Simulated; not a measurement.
Run report: Gd, single-point calculation

The run: single-point calculation of Gd (P6₃/mmc, 4 atoms in the cell). Method and program: DFT PBE+U, scalar-relativistic, plane waves, PAW, Ueff = 6 eV on Gd f, spin-polarised.

The structure derives from an entry of the Crystallography Open Database. Figures and captions count atoms from 1; the log counts them from 0 in places.

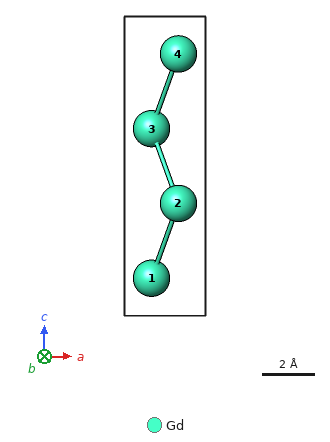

The structure (ball-and-stick view of the cell of the calculation, along the b axis; atoms are numbered from 1 in the order of the input). An atom can appear more than once, as a periodic image. Near neighbours in the periodic cell (some may lie outside the picture): Gd has 12 Gd at 3.61 to 3.65 Å.

The input:
```yaml
crystal:
  lattice:
    - [3.6533756816, 0.0, 0.0]
    - [-1.8266878408, 3.1639161499, 0.0]
    - [0.0, 0.0, 11.695202562]
  atoms:
    - { symbol: Gd, position: [0.3333333333, 0.6666666667, 0.125], spin: 7.0 }
    - { symbol: Gd, position: [0.6666666667, 0.3333333333, 0.375], spin: 7.0 }
    - { symbol: Gd, position: [0.3333333333, 0.6666666667, 0.625], spin: -7.0 }
    - { symbol: Gd, position: [0.6666666667, 0.3333333333, 0.875], spin: -7.0 }
basis:
  ecutwfc: 420
  ecutrho_ratio: 4
kpoints:
  mp_grid: { grid: [4, 4, 2] }
hamiltonian:
  xc: pbe
  hubbard: { sites: [{ species: Gd, l: f, u_eff: 6.0 }] }
scf:
  occupations: { method: gaussian, width: 0.05 }
output:
  forces: true
  stress: true
  eigenvalues: true
  populations: true
  hubbard: { sites: [{ species: Gd, l: f }] }
magnetization:
  spin_polarized: true
```

Launch command:
```bash
dft run input.yaml --threads 4 --pin off --max-ram 10240MiB --backend cpu --events-out ev --progress --plain --runs-dir out
```

Output:
```
Gd: projections on atomic orbitals take those of the free atom [Kr 4d10] 4f7 5s2 5p6 5d1 6s2, of charge +0.00 (hamiltonian.pseudopotentials.projection_atoms); the dataset's partial waves leave at most 2.5e-4 of an orbital's norm unspanned inside its sphere
Engine: dft, aarch64-unknown-linux-gnu
Pseudopotentials: kind: paw
Pseudopotential: Gd, paw, valence charge 18, recommended cutoff 420 eV (normal), Gd.paw
Functional definition: PBE
  parameter kappa = 0.804
  parameter beta = 0.06672455060314922
  exchange = pbe_x(kappa = kappa, mu = beta*pi^2/3)
  correlation = pbe_c(beta = beta)
Crystal: 4 atoms, lattice volume = 135.185 Å³
Basis set: ecut = 420 eV, 2607 PW (Γ), exchange–correlation on 50×50×160 points (8 copies of the dense FFT grid, shifted against one another)
Bands: 60, of which v1, the nominal top of the filled ones, is band 36 counted from 1 (35 counted from 0)
Symmetry: 12 space group operations
Space group: P-3m1 (ITA 164), of the structure as read, at distance tolerance 5.1e-5 Å
Magnetic group: BNS 164.90 (UNI 1320), of the structure as read, at distance tolerance 5.1e-5 Å
k-points: 8 of 32
Non-local potential: Gd, projectors of the file, l = 0: 3, l = 1: 2, l = 2: 2, l = 3: 3
PAW form: soft (Blöchl's): semilocal exchange-correlation on the pseudo side does not see the compensation charge
PAW one-centre angular grid: Gd, 590 points (default); XC on 64 Gauss nodes
Initial density: superposition of atomic densities (chi_scale 0.1, normalization cell)
Starting magnetic order: antiferromagnet; a translation exchanges its spin sublattices: spin-degenerate at every k-point
Initial wavefunctions: pseudopotential atomic-orbital guess
Functional: x = pbe(κ = 0.804, μ = 0.2195149727645171), c = pbe(β = 0.06672455060314922)
SCF iter   1: F=—  HF=-37326.382783 eV  |F-HF|=—  |Δ(HF+E_count)|=         —  Δρ=4.24e-2 (↑4.24e-2 ↓4.24e-2)  dr2=2.88e0  dr2_m=1.54e0  M=-0.000 μB ∫|m|=29.399 μB  β_m=0.30  ethr=3.10e-3  ⟨swp⟩=5.8  Hψ=3518  notcnv=0  defer=6
preconditioner: auto → Kerker (q_TF=auto, 2.456 Å⁻¹)  [metal: Δε(μ)=0.045 eV  Ē_g=14.254 eV  σ=0.050 eV  W_gap=0.48  n_scr=38 (ndim 8)  ℏωp=25.5 eV  f_vac=0.000  D(μ)=6.67/eV (n_scr^D=64)]
spin=Collinear: Kerker preconditioning applied to the charge; magnetization (m = ρ↑ − ρ↓) channel mixes plain (no charge-response kernel on spin).
SCF iter   2: F=—  HF=-37327.242356 eV  |F-HF|=—  |Δ(HF+E_count)|=   8.60e-1  Δρ=3.37e-2 (↑3.37e-2 ↓3.37e-2)  dr2=1.64e0  dr2_m=1.04e0  M=-0.000 μB ∫|m|=29.823 μB  β_m=0.53  ethr=3.10e-3  ⟨swp⟩=3.2  Hψ=1915  notcnv=0  defer=2
SCF iter   3: F=—  HF=-37328.530344 eV  |F-HF|=—  |Δ(HF+E_count)|=    1.29e0  Δρ=5.85e-3 (↑5.85e-3 ↓5.84e-3)  dr2=1.91e-1  dr2_m=6.19e-3  M=-0.000 μB ∫|m|=30.753 μB  β_m=0.54  ethr=2.28e-3  ⟨swp⟩=3.8  Hψ=2138  notcnv=0
SCF iter   4: F=—  HF=-37328.413528 eV  |F-HF|=—  |Δ(HF+E_count)|=   1.17e-1  Δρ=2.73e-3 (↑2.73e-3 ↓2.73e-3)  dr2=1.77e-2  dr2_m=5.81e-3  M=-0.000 μB ∫|m|=30.919 μB  β_m=0.77  ethr=2.66e-4  ⟨swp⟩=4.1  Hψ=2583  notcnv=0
SCF iter   5: F=—  HF=-37328.433749 eV  |F-HF|=—  |Δ(HF+E_count)|=   2.02e-2  Δρ=2.27e-3 (↑2.26e-3 ↓2.27e-3)  dr2=8.55e-3  dr2_m=4.93e-3  M=-0.000 μB ∫|m|=31.010 μB  β_m=0.88  ethr=2.45e-5  ⟨swp⟩=3.0  Hψ=2136  notcnv=0
SCF iter   6: F=—  HF=-37328.442203 eV  |F-HF|=—  |Δ(HF+E_count)|=   8.45e-3  Δρ=3.08e-4 (↑3.08e-4 ↓3.06e-4)  dr2=1.25e-4  dr2_m=7.81e-5  M=0.000 μB ∫|m|=31.138 μB  β_m=0.94  ethr=1.19e-5  ⟨swp⟩=2.9  Hψ=2024  notcnv=0
SCF iter   7: F=—  HF=-37328.442542 eV  |F-HF|=—  |Δ(HF+E_count)|=   3.39e-4  Δρ=1.31e-4 (↑1.28e-4 ↓1.31e-4)  dr2=1.47e-5  dr2_m=1.69e-5  M=-0.000 μB ∫|m|=31.168 μB  β_m=0.97  ethr=1.73e-7  ⟨swp⟩=2.4  Hψ=1599  notcnv=0
Initial density: handed on by an earlier stage of this run
iter 1 solved again at ethr=2.10e-8 eV; its pass at ethr=1.39e-6 eV (dr2=1.51e-5 eV) is discarded
SCF iter   1: F=—  HF=-37328.442542 eV  |F-HF|=—  |Δ(HF+E_count)|=         —  Δρ=1.31e-4 (↑1.28e-4 ↓1.31e-4)  dr2=1.45e-5  dr2_m=1.68e-5  M=-0.000 μB ∫|m|=31.168 μB  ethr=2.10e-8  ⟨swp⟩=2.6  Hψ=7226  notcnv=0
iteration 1: the SCF starts in the orbital order of the open f shells that the search before it chose, by its bands or by converging an SCF in each of two, with that order's moments; no other order was found more than 0.2 meV higher (one found slightly lower counts as degenerate)
preconditioner: auto → Resta (q_TF=auto, 2.456 Å⁻¹)  ε∞=4.1  [insulator: Δε(μ)=0.068 eV  Ē_g=14.552 eV  σ=0.050 eV  W_gap=0.53  n_scr=38 (ndim 8)  ℏωp=25.5 eV  f_vac=0.000  D(μ)=8.26/eV (n_scr^D=66)  ε∞_Penn≈4.1]
spin=Collinear: Resta preconditioning applied to the charge; magnetization (m = ρ↑ − ρ↓) channel mixes plain (no charge-response kernel on spin).
SCF iter   2: F=—  HF=-37328.442629 eV  |F-HF|=—  |Δ(HF+E_count)|=         —  Δρ=9.10e-5 (↑9.10e-5 ↓4.66e-5)  dr2=1.25e-4  dr2_m=4.98e-6  M=0.001 μB ∫|m|=31.181 μB  β_m=0.30  ethr=2.01e-8  ⟨swp⟩=2.4  Hψ=1546  notcnv=0
Mixer restart at iter 2: flushing history
preconditioner: auto → Kerker (q_TF=auto, 2.456 Å⁻¹)  [metal: Δε(μ)=0.063 eV  Ē_g=14.549 eV  σ=0.050 eV  W_gap=0.50  n_scr=38 (ndim 8)  ℏωp=25.5 eV  f_vac=0.000  D(μ)=8.26/eV (n_scr^D=66)]
spin=Collinear: Kerker preconditioning applied to the charge; magnetization (m = ρ↑ − ρ↓) channel mixes plain (no charge-response kernel on spin).
SCF iter   3: F=—  HF=-37328.442636 eV  |F-HF|=—  |Δ(HF+E_count)|=   6.86e-6  Δρ=7.30e-5 (↑7.30e-5 ↓4.53e-5)  dr2=5.10e-5  dr2_m=3.94e-6  M=0.001 μB ∫|m|=31.183 μB  β_m=0.65  ethr=2.01e-8  ⟨swp⟩=1.8  Hψ=988  notcnv=0
SCF iter   4: F=—  HF=-37328.442661 eV  |F-HF|=—  |Δ(HF+E_count)|=   2.49e-5  Δρ=3.68e-5 (↑3.43e-5 ↓3.68e-5)  dr2=6.75e-7  dr2_m=1.44e-6  M=0.000 μB ∫|m|=31.192 μB  β_m=0.76  ethr=2.01e-8  ⟨swp⟩=2.2  Hψ=1295  notcnv=0
SCF iter   5: F=—  HF=-37328.442669 eV  |F-HF|=—  |Δ(HF+E_count)|=   8.28e-6  Δρ=2.53e-5 (↑2.30e-5 ↓2.53e-5)  dr2=4.35e-7  dr2_m=6.55e-7  M=0.000 μB ∫|m|=31.196 μB  β_m=0.88  ethr=9.37e-10  ⟨swp⟩=3.1  Hψ=1600  notcnv=0
SCF iter   6: F=—  HF=-37328.442676 eV  |F-HF|=—  |Δ(HF+E_count)|=   6.88e-6  Δρ=4.15e-6 (↑4.15e-6 ↓3.50e-6)  dr2=1.18e-7  dr2_m=3.23e-9  M=0.000 μB ∫|m|=31.205 μB  β_m=0.94  ethr=6.04e-10  ⟨swp⟩=3.4  Hψ=1636  notcnv=0
SCF iter   7: F=-37328.442676 eV  HF=-37328.442676 eV  |F-HF|=4.76e-8  |Δ(HF+E_count)|=   1.79e-8  Δρ=2.13e-6 (↑2.13e-6 ↓1.17e-6)  dr2=4.11e-8  dr2_m=1.27e-9  M=0.000 μB ∫|m|=31.205 μB  ethr=1.39e-10  ⟨swp⟩=7.0  Hψ=4234  notcnv=0
SCF 1 converged in 7 iterations: F = -37328.442676 eV  dr2 = 4.11e-8
  greatest PAW one-centre occupation: 0.999 electrons in one spin orbital (limit 2), on the Gd atom at site 3 (counted from 0), in its partial waves of l = 0
WARN: an SCF from ferromagnetic starting moments (-7.00, -7.00, -7.00, -7.00 Bohr magnetons, atom by atom) was not made, by what the run has read of turns of its moments that order reads lower: the deck asks for what bars it, or types moments that do (magnetization.spin_polarized, in the input reference, names some of the keys), or the run goes by scf.lower_state_search: light, the default, which as a rule tries one only behind a close that has lost an order of both signs, or on which an open d or half-filled 4f shell of a PAW file has lost a moment that was set nearer to Hund's than to what is left; or, under a Hubbard U, one that names an f shell that the input leaves bare beside given moments, or a larger moment for a shell of low spin that is given one. standard, with a start from the atoms, tries one behind each close (in a relaxation, ahead of its steps or at their end). To set out from that order, type those moments (crystal.atoms[].spin; where shells were raised to Hund's moment, beside crystal.symmetry.detect: false) under scf.lower_state_search: light. The bands of the close that named these starting moments, or of the one ahead of a search that led to it (under cold or Methfessel-Paxton smearing those of the Gaussian ahead of it) read a cost of -46.56 meV for the turn to them, carried on from a small turn
SCF converged after 14 iterations (7 of them in the search for the orbital order of the open f shells)
Magnetization: 0.0001 μB (36.0001 up, 35.9999 down)
Absolute magnetization: 31.2055 μB (∫|ρ↑−ρ↓|, with the PAW one-centre terms)
Spin contamination: 15.3312 ħ² per cell (⟨S²⟩ above its minimum at these occupations)
Per-site moments (μB) at R_I (Å): [(7.490650783894798, 1.4871561234412298), (7.490650783894792, 1.4871561234412296), (-7.490615798848342, 1.4871561234412296), (-7.490615798848342, 1.4871561234412296)]
Free energy (F): -37328.442676 eV
Harris-Foulkes:  -37328.442676 eV  (|F-HF|=4.76e-8)
Internal energy: -37328.432347 eV  (E = F + TS)
E sigma→0 (E₀):  -37328.437512 eV
Entropy (-TS):   -0.010329 eV (-2.582 meV/atom)
Fermi energy:    12.051245 eV
--- Per-component energies (eV) ---
  E_band       = -255.402065
  E_kinetic    = 1616.644651
  E_local      = -8543.106820  (includes V_loc(G=0)·N_el)
  E_nonlocal   = 1140.678128
  E_hartree    = 3516.666160
  E_xc         = -935.021134
  E_vxc        = -1014.007140  (∫ρ·V_xc dr)
  E_hubbard    = 0.106983  (on-site DFT+U / exact-exchange correction)
  E_vhub       = -83.813935  (the Hubbard potential's part of the band-sum identity)
  E_paw        = -25789.526669  (= ΣΔE_a)
  E_vpaw       = -405.133301  (= ΣTr[D̂ρ^β])
  E_aug_tail   = 0.000001  (compensation charges beyond the density's cutoff)
  E_ewald      = -8334.873648
  E_smearing   = -0.010329  (= −TS)
  E_closure    = 0.000000  (closes the sum)
  Σ components = -37328.442676   (vs F -37328.442676, Δ=0.00e0)
--- Forces (eV/Å), atoms counted from 1 ---
  atom   1  Gd     0.00000000    -0.00000000     0.08371570
  atom   2  Gd    -0.00000000     0.00000000    -0.08371570
  atom   3  Gd     0.00000000    -0.00000000     0.08385640
  atom   4  Gd     0.00000000     0.00000000    -0.08385640
  max |Σ_I F_I| component: 2.78e-17 eV/Å
--- Stress (GPa, compression-positive) ---
       -0.107500       0.000000      -0.000000
        0.000000      -0.107500       0.000000
       -0.000000      -0.000000       0.975019
  P = ⅓ Tr σ = 0.2533 GPa (2.533 kbar)
--- Band table (eV; the first three rows and the last of 16) ---
  k-point 0 ↑: bands = ["-33.5843", "-33.5540", "-30.3567", "-30.3184", "-11.1262", "-10.7930", "-10.7206", "-10.7206", "-10.6728", "-10.6728", "-8.7510", "-8.3487", "-8.2302", "-8.2302", "-8.1744", "-8.1744", "3.6477", "3.6529", "3.6888", "3.7095", "3.7095", "3.7095", "3.7095", "3.7210", "3.7536", "3.7536", "3.7704", "3.7704", "3.7900", "3.7923", "7.2252", "8.6723", "8.9867", "10.1362", "12.5777", "12.9112", "13.1361", "13.1361", "13.3197", "13.3197", "13.3755", "14.0733", "14.2252", "14.2252", "14.4727", "14.4727", "14.8025", "14.8025", "14.8906", "14.9122", "14.9559", "14.9559", "14.9946", "15.1578", "15.1578", "15.1642", "15.1642", "15.1730", "15.2125", "15.2167"]
  k-point 1 ↑: bands = ["-33.5843", "-33.5540", "-30.3567", "-30.3184", "-11.1250", "-10.7948", "-10.7206", "-10.7206", "-10.6728", "-10.6728", "-8.7474", "-8.3518", "-8.2302", "-8.2302", "-8.1744", "-8.1744", "3.6477", "3.6529", "3.6888", "3.7095", "3.7095", "3.7095", "3.7095", "3.7212", "3.7536", "3.7536", "3.7704", "3.7704", "3.7900", "3.7923", "7.4104", "8.0522", "9.4788", "10.1654", "12.5954", "12.9075", "13.1192", "13.1192", "13.3070", "13.3370", "13.3370", "13.9472", "14.1702", "14.1702", "14.5085", "14.5085", "14.8594", "14.8594", "14.8902", "14.9007", "14.9344", "14.9344", "15.0166", "15.1155", "15.1155", "15.1708", "15.1884", "15.1884", "15.2124", "15.2167"]
  k-point 2 ↑: bands = ["-33.5635", "-33.5410", "-30.3305", "-30.3019", "-11.0734", "-10.9810", "-10.8863", "-10.7847", "-10.7700", "-10.7187", "-8.6922", "-8.5420", "-8.4285", "-8.3263", "-8.3071", "-8.2280", "3.6778", "3.6926", "3.7020", "3.7061", "3.7150", "3.7190", "3.7255", "3.7333", "3.7413", "3.7420", "3.7481", "3.7481", "3.7581", "3.7756", "8.5034", "9.7136", "9.9762", "10.9427", "11.8387", "12.0533", "12.2825", "12.4691", "12.9764", "13.3633", "13.6966", "13.7698", "13.9271", "14.2420", "14.4845", "14.8104", "14.8462", "14.9232", "14.9694", "15.0064", "15.0296", "15.0513", "15.0647", "15.1176", "15.1474", "15.1666", "15.1714", "15.1922", "15.2393", "15.4215"]
  k-point 7 ↓: bands = ["-33.5403", "-33.5304", "-30.3011", "-30.2883", "-11.1191", "-11.0972", "-10.9656", "-10.8776", "-10.8612", "-10.7881", "-8.7176", "-8.6772", "-8.5440", "-8.4273", "-8.4099", "-8.3442", "3.6895", "3.6981", "3.7046", "3.7053", "3.7081", "3.7082", "3.7335", "3.7401", "3.7448", "3.7461", "3.7474", "3.7508", "3.7518", "3.7645", "10.2497", "10.7322", "10.9329", "11.1293", "11.3875", "11.7028", "12.0778", "12.3317", "12.8666", "12.9727", "13.2179", "13.2292", "13.7049", "14.0877", "14.8022", "14.9785", "14.9939", "15.0036", "15.0140", "15.0704", "15.0826", "15.1298", "15.1386", "15.1426", "15.1600", "15.1647", "15.1840", "15.2340", "15.8463", "16.0890"]
Occupation matrices written to [file]
--- Löwdin populations: 4 sites ---
  site symbol       q [e]    m [muB]
     0     Gd     17.9506     7.7618
     1     Gd     17.9506     7.7618
     2     Gd     17.9506    -7.7618
     3     Gd     17.9506    -7.7618
  spilling = 0.002744 (of n_electrons = 72.000000)
--- Occupation matrices: 4 shells (run DFT+U table (all-electron-ortho-atomic); ε = 5.04e-5) ---
  Gd0 f_4F: site group D3h (-6m2)
  Gd0 f_4F up     Tr n = 6.9967  λ = 0.999 0.999 0.999 1.000 1.000 1.000 1.000  [3× x(x2-3y2) 0.33 E'(0.60) | 3× z3 0.33 E''(0.60) | y(3x2-y2) 0.98 A1'(0.98)]
  Gd0 f_4F dn     Tr n = 0.0056  λ = 0.000 0.001 0.001 0.001 0.001 0.001 0.002  [x(x2-3y2) 1.00 A2'(1.00) | 3× xz2 0.33 E'(0.65) | 2× z(x2-y2) 0.49 E''(0.98) | z3 0.93 A2''(0.93)]
  Gd1 f_4F: site group D3h (-6m2)
  Gd1 f_4F up     Tr n = 6.9967  λ = 0.999 0.999 0.999 1.000 1.000 1.000 1.000  [3× x(x2-3y2) 0.33 E'(0.60) | 3× z3 0.33 E''(0.60) | y(3x2-y2) 0.98 A1'(0.98)]
  Gd1 f_4F dn     Tr n = 0.0056  λ = 0.000 0.001 0.001 0.001 0.001 0.001 0.002  [x(x2-3y2) 1.00 A2'(1.00) | 3× xz2 0.33 E'(0.65) | 2× z(x2-y2) 0.49 E''(0.98) | z3 0.93 A2''(0.93)]
  Gd2 f_4F: site group D3h (-6m2)
  Gd2 f_4F up     Tr n = 0.0056  λ = 0.000 0.001 0.001 0.001 0.001 0.001 0.002  [x(x2-3y2) 1.00 A2'(1.00) | 3× xz2 0.33 E'(0.65) | 2× z(x2-y2) 0.49 E''(0.98) | z3 0.93 A2''(0.93)]
  Gd2 f_4F dn     Tr n = 6.9967  λ = 0.999 0.999 0.999 1.000 1.000 1.000 1.000  [3× x(x2-3y2) 0.33 E'(0.60) | 3× z3 0.33 E''(0.60) | y(3x2-y2) 0.98 A1'(0.98)]
  Gd3 f_4F: site group D3h (-6m2)
  Gd3 f_4F up     Tr n = 0.0056  λ = 0.000 0.001 0.001 0.001 0.001 0.001 0.002  [x(x2-3y2) 1.00 A2'(1.00) | 3× xz2 0.33 E'(0.65) | 2× z(x2-y2) 0.49 E''(0.98) | z3 0.93 A2''(0.93)]
  Gd3 f_4F dn     Tr n = 6.9967  λ = 0.999 0.999 0.999 1.000 1.000 1.000 1.000  [3× x(x2-3y2) 0.33 E'(0.60) | 3× z3 0.33 E''(0.60) | y(3x2-y2) 0.98 A1'(0.98)]
  Tr n, λ and their labels are of the run-group-symmetrised matrices; stabiliser: 24 of 96 elements of G0×{1,Θ} (closed), max defect 4.3e-7 at τ = 1.1e-5
```

File populations.tsv:
```
# site	symbol	l	j	q_up	q_dn
# orbitals = lowdin
# n_electrons = 72.000000
# spilling = 0.002744
# projection_atom_Gd: [Kr 4d10] 4f7 5s2 5p6 5d1 6s2
0	Gd	0_5S	-	0.981322	0.983728
0	Gd	0_6S	-	0.414736	0.375179
0	Gd	1_5P	-	2.987408	2.970982
0	Gd	2_5D	-	1.474958	0.757943
0	Gd	3_4F	-	6.997794	0.006544
1	Gd	0_5S	-	0.981322	0.983728
1	Gd	0_6S	-	0.414736	0.375179
1	Gd	1_5P	-	2.987408	2.970982
1	Gd	2_5D	-	1.474958	0.757943
1	Gd	3_4F	-	6.997794	0.006544
2	Gd	0_5S	-	0.983728	0.981322
2	Gd	0_6S	-	0.375181	0.414736
2	Gd	1_5P	-	2.970983	2.987408
2	Gd	2_5D	-	0.757995	1.474947
2	Gd	3_4F	-	0.006545	6.997794
3	Gd	0_5S	-	0.983728	0.981322
3	Gd	0_6S	-	0.375181	0.414736
3	Gd	1_5P	-	2.970983	2.987408
3	Gd	2_5D	-	0.757995	1.474947
3	Gd	3_4F	-	0.006545	6.997794
```

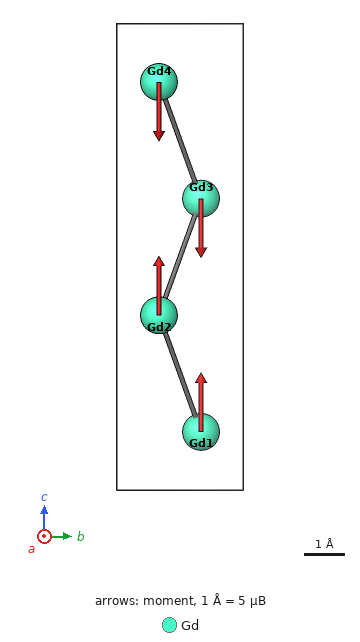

Magnetic moments of the sites as red arrows (ball-and-stick view of the cell of the calculation, along the a axis; atoms are numbered from 1 in the order of the input); small moments hardly show. The run is collinear, so the axis drawn is arbitrary. Site moments: Gd1, Gd2 (7.49 μB); Gd3, Gd4 (−7.49 μB). They are counted near the atoms and needn't add up to the moment of the cell.

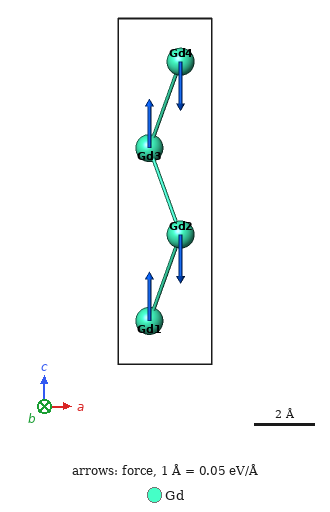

Forces on the atoms as blue arrows (ball-and-stick view of the cell of the calculation, along the b axis; atoms are numbered from 1 in the order of the input). The largest act on all 4 Gd atoms (0.08 eV/Å). 

Key numbers:

- outcome: converged
- space group (tolerance 0.01 Å): P6₃/mmc (194)
- electrons treated: 72
- free energy: −37328.4427 eV
- Fermi energy: 12.051 eV
- gap on the k-point mesh: none (metallic)
- net moment of the cell: 0.00 μB
- integrated absolute moment: 31.21 μB
- pressure: 0.25 GPa
- largest force (length of the vector): 0.084 eV/Å
- hardware: 4 threads of Arm Neoverse V2, 112 GiB of memory available, shared host
- wall time: 8.1 s (CPU time 28 s)
- peak memory: 0.54 GiB

Notes:

The k-point mesh is coarse (a preliminary or cheap run), so energies and forces are approximate. The electronic state found may not be the lowest one. Warnings of the run: another magnetic order may lie lower. DFT+U on an f shell has many self-consistent states, and spin–orbit coupling is left out here.
